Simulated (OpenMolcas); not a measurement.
Multiconfigurational calculation for Fe⁴⁺

Fe⁴⁺, among 6 point charges of −2 e at 1.97 Å, trigonal antiprism (D3d), axial distortion 1.15, whose field is part of the energies. Computed at this level: state-averaged SS-CASPT2, IPEA shift 0.25, imaginary shift 0.1 hartree, closed shells 3s 3p correlated, active space 4 electrons in the shell 3d, basis ANO-RCC-VTZP, DKH2 scalar Hamiltonian, spin-orbit coupling by RASSI with atomic mean-field integrals (OpenMolcas).

## Results in brief

```tsv
quantity	value
outcome	converged
energy of the lowest spin-free term	−1280.74353 hartree
energy of the lowest spin-orbit level	−1280.74611 hartree
CASPT2 correlation energy	−0.3336 hartree
largest spread among components of a term	105.0 cm⁻¹
lowest reference weight	0.951
hardware	1 CPU thread, shared host
wall time	16 s
```

## Notes

The components of ¹E, which symmetry makes degenerate, are split by 105 cm⁻¹ in CASPT2, and those of 4 more by over 50 cm⁻¹. This is an artefact; the levels of such states rest on averages and are uncertain by about as much. Caveats: point charges lack covalency, field too small at true ligand charges; small active space favours high spin, ground spin may be wrong.

## Input file
```
&GATEWAY
Coord
1

Fe 0.0 0.0 0.0
Basis=ANO-RCC-VTZP
Group=XYZ
NoMove
AngMom=0.0 0.0 0.0
AMFI
XField
3 Angstrom 0
0.000000 1.754438 0.896017 -2.000000
1.519388 -0.877219 0.896017 -2.000000
1.519388 0.877219 -0.896017 -2.000000
&SEWARD
&RASSCF
FileOrb=start.orb
Symmetry=1
Spin=5
nActEl=4 0 0
Inactive=3 6
Ras2=5 0
CIRoot=5 5 1
SDav=5
CIMx=300
Iter=120 100
PrWF=0.3
OrbListing=Nothing
MaxOrb=0
>>> COPY $Project.JobIph JOB001
&RASSCF
FileOrb=start.orb
Symmetry=1
Spin=3
nActEl=4 0 0
Inactive=3 6
Ras2=5 0
CIRoot=45 45 1
SDav=45
CIMx=300
Iter=120 100
PrWF=0.3
OrbListing=Nothing
MaxOrb=0
>>> COPY $Project.JobIph JOB002
&RASSCF
FileOrb=start.orb
Symmetry=1
Spin=1
nActEl=4 0 0
Inactive=3 6
Ras2=5 0
CIRoot=50 50 1
SDav=50
CIMx=300
Iter=120 100
PrWF=0.3
OrbListing=Nothing
MaxOrb=0
>>> COPY $Project.JobIph JOB003
&RASSI
NrOfJobIphs=3 5 45 50
1 2 3 4 5
1 2 3 4 5 6 7 8 9 10 11 12 13 14 15 16 17 18 19 20 21 22 23 24 25 26 27
28 29 30 31 32 33 34 35 36 37 38 39 40 41 42 43 44 45
1 2 3 4 5 6 7 8 9 10 11 12 13 14 15 16 17 18 19 20 21 22 23 24 25 26 27
28 29 30 31 32 33 34 35 36 37 38 39 40 41 42 43 44 45 46 47 48 49 50
IphNames
JOB001
JOB002
JOB003
EJob
SpinOrbit
DIPRint=1.0
SOCoupling=1000.0
Subsets=2
Property=9
'ANGMOM' 1 'ANGMOM' 2 'ANGMOM' 3 'MLTPL  1' 1 'MLTPL  1' 2 'MLTPL  1' 3
'AMFI' 1 'AMFI' 2 'AMFI' 3
SOProperty=3
'ANGMOM' 1 'ANGMOM' 2 'ANGMOM' 3
>>> COPY JOB001 $Project.JobIph
&CASPT2
Multistate=5 1 2 3 4 5
NoMult
Frozen=2 3
IPEA=0.25
Imaginary=0.1
MaxIter=60
WThr=0.0 0.3 0.05
PrWF=0.5
NoMix
>>> COPY JOB002 $Project.JobIph
&CASPT2
Multistate=45 1 2 3 4 5 6 7 8 9 10 11 12 13 14 15 16 17 18 19 20 21 22
23 24 25 26 27 28 29 30 31 32 33 34 35 36 37 38 39 40 41 42 43 44 45
NoMult
Frozen=2 3
IPEA=0.25
Imaginary=0.1
MaxIter=60
WThr=0.0 0.3 0.05
PrWF=0.5
NoMix
>>> COPY JOB003 $Project.JobIph
&CASPT2
Multistate=50 1 2 3 4 5 6 7 8 9 10 11 12 13 14 15 16 17 18 19 20 21 22
23 24 25 26 27 28 29 30 31 32 33 34 35 36 37 38 39 40 41 42 43 44 45 46
47 48 49 50
NoMult
Frozen=2 3
IPEA=0.25
Imaginary=0.1
MaxIter=60
WThr=0.0 0.3 0.05
PrWF=0.5
NoMix
```

The file start.orb holds starting orbitals from an earlier step. A driver script formed the levels outside the program, from RASSI's spin-orbit matrix and the CASPT2 energies (for multi-state variants, the effective Hamiltonian), averaged over the components of each term or state. The log and the time are those of the CASPT2 step.

Launched with:
```bash
OMP_NUM_THREADS=1 MOLCAS_MEM=1689 MOLCAS_PROJECT=a pymolcas a.inp > a.log  # once for each step of the input, in one work folder
```

## Log (extracts)
```
--- CASPT2 ---
Orbital specifications:
      -----------------------

      Symmetry species                           1   2
                                                ag  au
      Frozen orbitals                            2   3
      Inactive orbitals                          1   3
      Active orbitals                            5   0
      Secondary orbitals                        22  23
      Deleted orbitals                           0   0
      Number of basis functions                 30  29
Type of calculation                        SS-CASPT2
      Fock operator                              state-specific
      IPEA shift                                 0.25
      Real shift                                 0.00
      Imaginary shift                            0.10
      The input orbitals will be transformed to quasi-canonical
Reference energy:       -1280.4098985215
      E2 (Non-variational):      -0.3335885897
      Shift correction:          -0.0000508080
      E2 (Variational):          -0.3336393977
      Total energy:           -1280.7435379192
      Residual norm:              0.0000001760
      Reference weight:           0.96372
      Contributions to the CASPT2 correlation energy
      Active & Virtual Only:         -0.0414585378
      One Inactive Excited:          -0.1704536183
      Two Inactive Excited:          -0.1216764336
Reference energy:       -1280.4098985170
      E2 (Non-variational):      -0.3335820585
      Shift correction:          -0.0000508166
      E2 (Variational):          -0.3336328751
      Total energy:           -1280.7435313922
      Residual norm:              0.0000001757
      Reference weight:           0.96371
      Contributions to the CASPT2 correlation energy
      Active & Virtual Only:         -0.0414482660
      One Inactive Excited:          -0.1704550919
      Two Inactive Excited:          -0.1216787006
::    CASPT2 Root  1     Total energy:  -1280.74353792
::    CASPT2 Root  2     Total energy:  -1280.74353139
::    CASPT2 Root  3     Total energy:  -1280.72424172
::    CASPT2 Root  4     Total energy:  -1280.72430618
::    CASPT2 Root  5     Total energy:  -1280.71418021
--- CASPT2 ---
Orbital specifications:
      -----------------------

      Symmetry species                           1   2
                                                ag  au
      Frozen orbitals                            2   3
      Inactive orbitals                          1   3
      Active orbitals                            5   0
      Secondary orbitals                        22  23
      Deleted orbitals                           0   0
      Number of basis functions                 30  29
Type of calculation                        SS-CASPT2
      Fock operator                              state-specific
      IPEA shift                                 0.25
      Real shift                                 0.00
      Imaginary shift                            0.10
      The input orbitals will be transformed to quasi-canonical
Reference energy:       -1280.2900508759
      E2 (Non-variational):      -0.3393786728
      Shift correction:          -0.0000533178
      E2 (Variational):          -0.3394319905
      Total energy:           -1280.6294828664
      Residual norm:              0.0000005401
      Reference weight:           0.96306
      Contributions to the CASPT2 correlation energy
      Active & Virtual Only:         -0.0450434641
      One Inactive Excited:          -0.1764905207
      Two Inactive Excited:          -0.1178446880
Reference energy:       -1280.2871706366
      E2 (Non-variational):      -0.3400775896
      Shift correction:          -0.0000538825
      E2 (Variational):          -0.3401314722
      Total energy:           -1280.6273021088
      Residual norm:              0.0000006026
      Reference weight:           0.96284
      Contributions to the CASPT2 correlation energy
      Active & Virtual Only:         -0.0448471063
      One Inactive Excited:          -0.1779295052
      Two Inactive Excited:          -0.1173009781
::    CASPT2 Root  1     Total energy:  -1280.62948287
::    CASPT2 Root  2     Total energy:  -1280.62730211
::    CASPT2 Root  3     Total energy:  -1280.62737837
::    CASPT2 Root  4     Total energy:  -1280.62369855
::    CASPT2 Root  5     Total energy:  -1280.62358255
::    CASPT2 Root  6     Total energy:  -1280.62512094
::    CASPT2 Root  7     Total energy:  -1280.62195421
::    CASPT2 Root  8     Total energy:  -1280.62202051
::    CASPT2 Root  9     Total energy:  -1280.61832888
::    CASPT2 Root 10     Total energy:  -1280.61509608
::    CASPT2 Root 11     Total energy:  -1280.61513334
::    CASPT2 Root 12     Total energy:  -1280.62189502
::    CASPT2 Root 13     Total energy:  -1280.61220723
::    CASPT2 Root 14     Total energy:  -1280.61201259
::    CASPT2 Root 15     Total energy:  -1280.61194554
::    CASPT2 Root 16     Total energy:  -1280.60776973
::    CASPT2 Root 17     Total energy:  -1280.60518720
::    CASPT2 Root 18     Total energy:  -1280.60527866
::    CASPT2 Root 19     Total energy:  -1280.59975842
::    CASPT2 Root 20     Total energy:  -1280.59989626
::    CASPT2 Root 21     Total energy:  -1280.59808546
::    CASPT2 Root 22     Total energy:  -1280.59674854
::    CASPT2 Root 23     Total energy:  -1280.59475648
::    CASPT2 Root 24     Total energy:  -1280.59470615
::    CASPT2 Root 25     Total energy:  -1280.58991811
::    CASPT2 Root 26     Total energy:  -1280.58995656
::    CASPT2 Root 27     Total energy:  -1280.58794986
::    CASPT2 Root 28     Total energy:  -1280.58571291
::    CASPT2 Root 29     Total energy:  -1280.58394510
::    CASPT2 Root 30     Total energy:  -1280.58395499
--- CASPT2 ---
Orbital specifications:
      -----------------------

      Symmetry species                           1   2
                                                ag  au
      Frozen orbitals                            2   3
      Inactive orbitals                          1   3
      Active orbitals                            5   0
      Secondary orbitals                        22  23
      Deleted orbitals                           0   0
      Number of basis functions                 30  29
Type of calculation                        SS-CASPT2
      Fock operator                              state-specific
      IPEA shift                                 0.25
      Real shift                                 0.00
      Imaginary shift                            0.10
      The input orbitals will be transformed to quasi-canonical
Reference energy:       -1280.2290062831
      E2 (Non-variational):      -0.3423325110
      Shift correction:          -0.0000529844
      E2 (Variational):          -0.3423854954
      Total energy:           -1280.5713917785
      Residual norm:              0.0000004875
      Reference weight:           0.96281
      Contributions to the CASPT2 correlation energy
      Active & Virtual Only:         -0.0451135378
      One Inactive Excited:          -0.1835737832
      Two Inactive Excited:          -0.1136451899
Reference energy:       -1280.2285946551
      E2 (Non-variational):      -0.3433246371
      Shift correction:          -0.0000536395
      E2 (Variational):          -0.3433782766
      Total energy:           -1280.5719729317
      Residual norm:              0.0000007738
      Reference weight:           0.96258
      Contributions to the CASPT2 correlation energy
      Active & Virtual Only:         -0.0454034674
      One Inactive Excited:          -0.1837742304
      Two Inactive Excited:          -0.1141469393
::    CASPT2 Root  1     Total energy:  -1280.57139178
::    CASPT2 Root  2     Total energy:  -1280.57197293
::    CASPT2 Root  3     Total energy:  -1280.57200825
::    CASPT2 Root  4     Total energy:  -1280.57134316
::    CASPT2 Root  5     Total energy:  -1280.57157334
::    CASPT2 Root  6     Total energy:  -1280.57031966
::    CASPT2 Root  7     Total energy:  -1280.56723045
::    CASPT2 Root  8     Total energy:  -1280.56768777
::    CASPT2 Root  9     Total energy:  -1280.56778037
::    CASPT2 Root 10     Total energy:  -1280.56236062
::    CASPT2 Root 11     Total energy:  -1280.56251378
::    CASPT2 Root 12     Total energy:  -1280.56561483
::    CASPT2 Root 13     Total energy:  -1280.55470586
::    CASPT2 Root 14     Total energy:  -1280.55461718
::    CASPT2 Root 15     Total energy:  -1280.55976427
::    CASPT2 Root 16     Total energy:  -1280.55644794
::    CASPT2 Root 17     Total energy:  -1280.55629877
::    CASPT2 Root 18     Total energy:  -1280.54913948
::    CASPT2 Root 19     Total energy:  -1280.54765096
::    CASPT2 Root 20     Total energy:  -1280.54787806
::    CASPT2 Root 21     Total energy:  -1280.53823978
::    CASPT2 Root 22     Total energy:  -1280.54152620
::    CASPT2 Root 23     Total energy:  -1280.54107853
::    CASPT2 Root 24     Total energy:  -1280.52571892
::    CASPT2 Root 25     Total energy:  -1280.52524058
::    CASPT2 Root 26     Total energy:  -1280.51571359
::    CASPT2 Root 27     Total energy:  -1280.51468083
::    CASPT2 Root 28     Total energy:  -1280.51493232
::    CASPT2 Root 29     Total energy:  -1280.49819173
::    CASPT2 Root 30     Total energy:  -1280.49103746
```

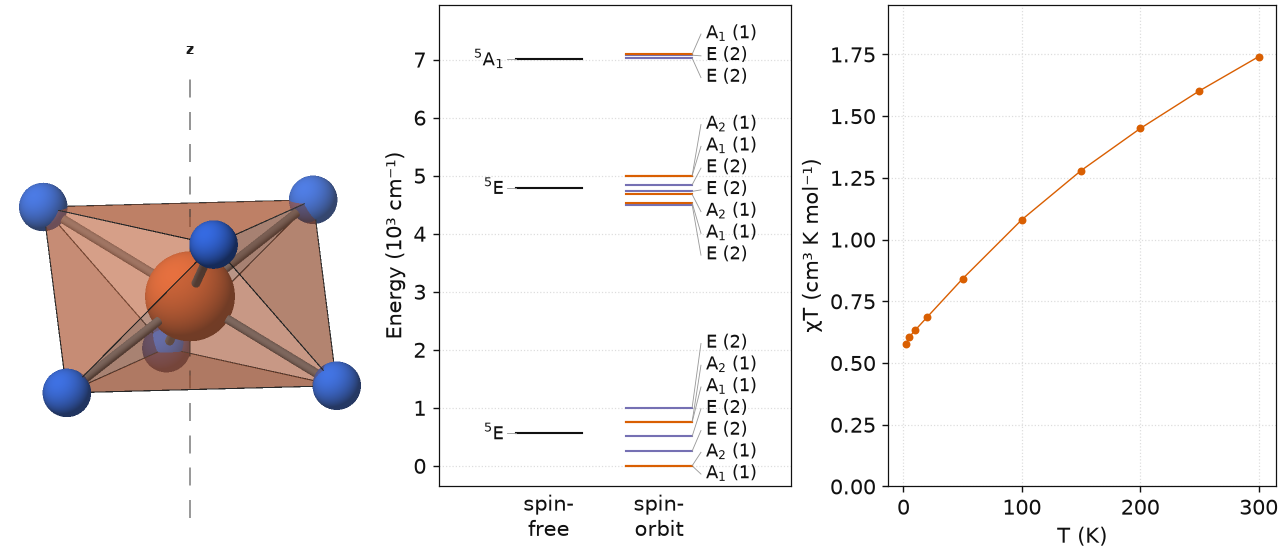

Fig. 1: Fe⁴⁺ (3d⁴) among 6 point charges of −2 e at 1.97 Å, arranged as: trigonal antiprism (D3d), axial distortion 1.15, with its levels and susceptibility. Labels give the representation in O, Td, D4 or D3 as the site allows (double group for half-integer spin) where it could be assigned and, in brackets, the degeneracy; spin-free states, where drawn, share the zero of the spin-orbit levels. Powder susceptibility by Van Vleck's formula. The ground level is A₁, non-degenerate, 100 % from states of spin multiplicity 5. The next level lies only 0.77 cm⁻¹ higher, so the two form a quasi-doublet; the first real gap is 255 cm⁻¹. The lowest spin-free state is ⁵E, from the free-ion D term; of the same spin there follow at 4,230 cm⁻¹ (⁵E) and 6,440 cm⁻¹ (⁵A₁) above it. χT is 0.578 cm³ K mol⁻¹ at 2 K and 1.74 at 300 K, an effective moment of 3.73 μB.
